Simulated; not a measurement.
# Which transitions make the dielectric constant of PbTe?

PbTe (space group Fm3̄m, No. 225), with a = 6.462 Å. The response was computed with PBE, for independent particles, on a mesh of 10 × 10 × 10 k-points, with Gaussian lines of 0.25 eV full width.

By the Kramers–Kronig relation, ε₂ at all energies fixes ε₁ at zero, which with the ions held still is ε∞.

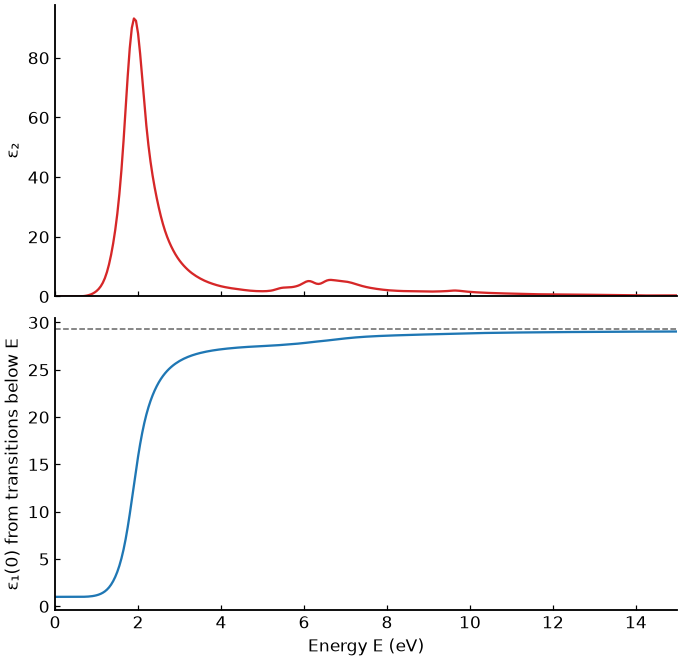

The lower curve adds up the transitions by ε₁(0) = 1 + (2/π) ∫ ε₂(E)/E dE, from zero to the energy on the axis. The dashed line marks where the run's own curve of ε₁ starts, 29.34. Half of what exceeds 1 is reached at 2.0 eV; transitions above 8 eV add 0.74. The integral ends at 29.04, so a small part comes from transitions beyond the plot. Weighted with E instead of 1/E, the same integral counts electrons: up to 15 eV it comes to 10.4 electrons for each PbTe.

Local fields, left out here, as a rule lower ε∞. PBE as a rule gives too small a gap, while the missing spin–orbit coupling, sizeable for Pb and Te, as a rule widens it.

Measured cost: 8.9 s on 4 threads of Arm Neoverse V2, shared host (SCF and optical response, PBE, TePb, 2 atoms, k-mesh 6×6×6, cutoff 420 eV, dense mesh 10×10×10).
